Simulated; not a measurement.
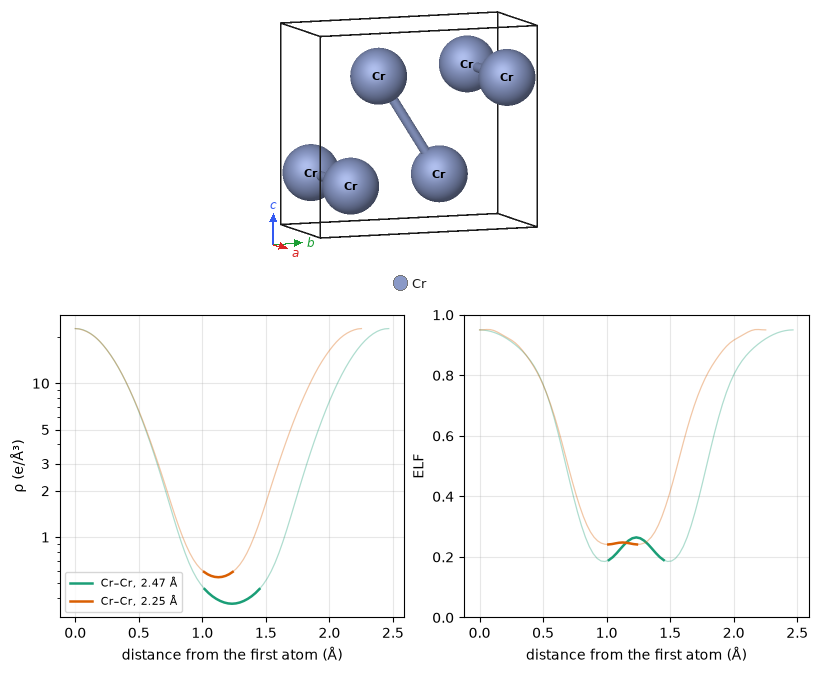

Cr. Valence charge density (pseudo) and electron localisation function along straight lines between neighbouring atoms. Thin, pale parts lie inside the atomic spheres. The structure is drawn too.

Space group Cmcm; a structure from a database of computed crystals, not necessarily the ambient phase; the program warned that a starting moment wasn't kept; spin-polarised, but the moments vanished.

Method: Kohn-Sham DFT of a periodic cell, PBEsol with D3(BJ), built-in PAW.

The density is the valence pseudo-density of a PAW calculation; it isn't the true density close to the nuclei.

Question: Compare the contacts.

Answer: Cr–Cr (2.47 Å): ρ is about 0.37 e/Å³ halfway; the ELF is about 0.25 at the midpoint (no shared electron pair shows on this line).
Cr–Cr (2.25 Å): ρ is about 0.55 e/Å³ halfway; the ELF is about 0.25 at the midpoint (no localised pair shows between them).

The PBEsol+D3(BJ) cell relaxation behind this (2 atoms in its input) needed 95 s of wall time on 2 threads of AMD EPYC 7R43 (Zen 3), with a peak memory of 0.48 GiB. The host was shared with other jobs. The program was a development build.
